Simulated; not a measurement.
# ZrH₂: zone-centre modes as displacements

ZrH₂ in the cubic space group Fm3̄m. The arrows show how the atoms move in two of the vibrations at the zone centre; half a period later all arrows turn round. Modes computed with PBEsol by linear response.

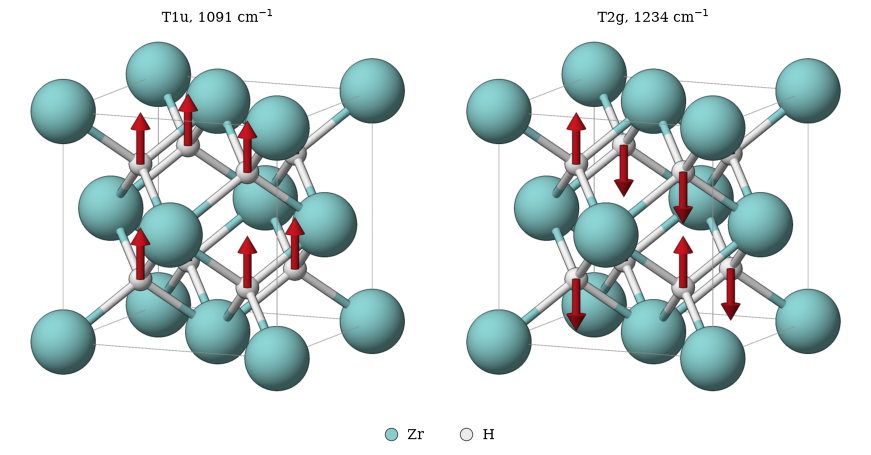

The T1u mode at 1091 cm⁻¹ is threefold, so the motion can also point elsewhere; in it H has 98 % of the kinetic energy. The T2g mode at 1234 cm⁻¹ is threefold, so the motion can also point elsewhere; in it only H atoms move.

The structure is taken as given: this run doesn't tell whether it is the form that the compound takes at room conditions.

Measured cost: 4 s on 4 threads of Arm Neoverse V1, shared host (DFPT phonons, PBEsol, ZrH2, 3 atoms, k-mesh 12×12×12, cutoff 420 eV).
